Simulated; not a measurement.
# Neighbours in InBi, shell by shell

InBi, tetragonal, space group P4/nmm (No. 129), with a = 4.983 Å and c = 5.014 Å. This is the relaxed structure, by PBE.

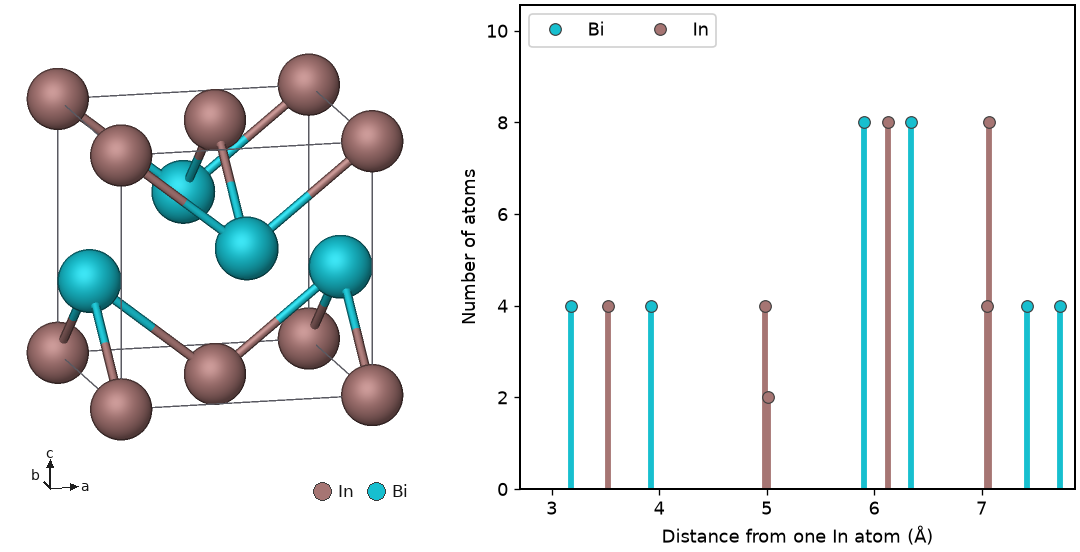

Counting outward from one In, the atoms come in shells: 4 Bi at 3.18 Å, 4 In at 3.52 Å, 4 Bi at 3.93 Å and 4 In at 4.98 Å. These are the distances at which a pair distribution function of the crystal peaks. The nearest other In atoms lie 3.52 Å away, 1.11 times as far as the first shell.

| distance (Å) | element | atoms |
| --- | --- | --- |
| 3.180 | Bi | 4 |
| 3.523 | In | 4 |
| 3.929 | Bi | 4 |
| 4.983 | In | 4 |
| 5.014 | In | 2 |
| 5.911 | Bi | 8 |
| 6.129 | In | 8 |
| 6.345 | Bi | 8 |
| 7.047 | In | 4 |
| 7.069 | In | 8 |
| 7.422 | Bi | 4 |
| 7.731 | Bi | 4 |

Cost of the run (cell relaxation, PBE, InBi, 4 atoms, k-mesh 8×8×8, cutoff 420 eV): 60 s of wall time on 4 threads of Arm Neoverse N1, shared host.
